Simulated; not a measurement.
# AlGaN₂: infrared lines

AlGaN₂ in the tetragonal space group P4̄m2, a = 3.115 Å and c = 4.384 Å. The modes were computed with LDA by linear response, at the computed lattice constants. Each line is drawn with a width of 8 cm⁻¹, chosen for the plot; the lines are those of transverse modes, and the longitudinal ones of polar modes lie higher.

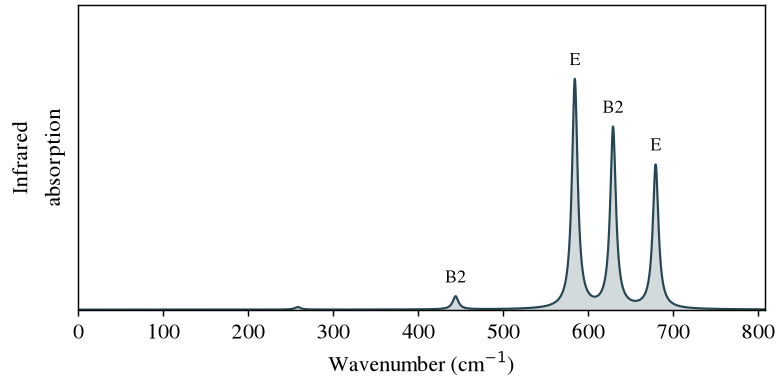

## Exercises

1. At which wavenumber is the strongest infrared line?
2. How many lines does the infrared spectrum show, counting those above 3 % of the strongest?

## Answers

1. 584.4 cm⁻¹.
2. Four, although there are 9 optical modes at the zone centre.

| frequency (cm⁻¹) | modes | symmetry | infrared (strongest = 100) |
| --- | --- | --- | --- |
| 258.4 | 2 | E | 1.1 |
| 444.1 | 1 | B2 | 5.7 |
| 584.4 | 2 | E | 100 |
| 629.4 | 1 | B2 | 79 |
| 679.5 | 2 | E | 63 |
| 704.2 | 1 | A1 | 0 |

The structure is taken as given: this run doesn't tell whether it is the form that the compound takes at room conditions.

Run time: 68 s on 2 threads of Arm Neoverse V2, shared host (DFPT phonons, LDA, AlGaN2, 4 atoms, k-mesh 8×8×6, cutoff 420 eV).
